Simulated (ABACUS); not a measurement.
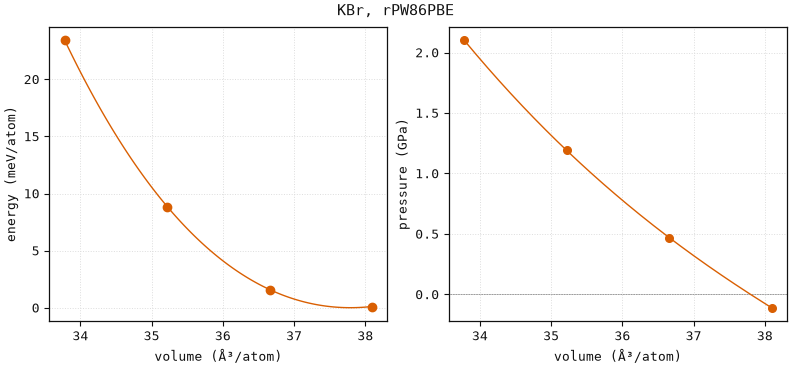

The figure shows the energy and pressure against volume for KBr, space group Fm-3m (No. 225).

Cell as given: a = 4.667 Å, b = 4.667 Å, c = 4.667 Å, α = 60.00°, β = 60.00°, γ = 60.00°; 2 atoms.

How it was computed, with ABACUS 3.10.1: DFT in plane waves or numerical atomic orbitals with pseudopotentials, no spin polarisation; energies at scaled volumes of the given cell, shape and fractions fixed, counted from the fit's minimum, third-order Birch-Murnaghan fit. Level: rPW86PBE.

- k mesh: 6×6×6
- occupations: Fermi–Dirac
- smearing width: 0.05 eV
- potentials: SPMS ONCV 1.0 PBE
- wave cutoff: 1007 eV
- density cutoff: 4027 eV
- program settings: basis pw

The numbers behind the figure:

```json
{"volume (Å³/atom)": "33.78", "energy (meV/atom)": "23.40", "pressure (GPa)": "2.10"}
{"volume (Å³/atom)": "35.22", "energy (meV/atom)": "8.86", "pressure (GPa)": "1.19"}
{"volume (Å³/atom)": "36.66", "energy (meV/atom)": "1.59", "pressure (GPa)": "0.47"}
{"volume (Å³/atom)": "38.09", "energy (meV/atom)": "0.11", "pressure (GPa)": "-0.11"}
```

Cost: 4 of the runs behind this (rPW86PBE equation of state; inputs of 2 atoms) took 4.1 to 4.6 s of wall time each, on 4 MPI ranks of AMD EPYC 9R14 (Zen 4). The hosts were shared, so the times are rough.
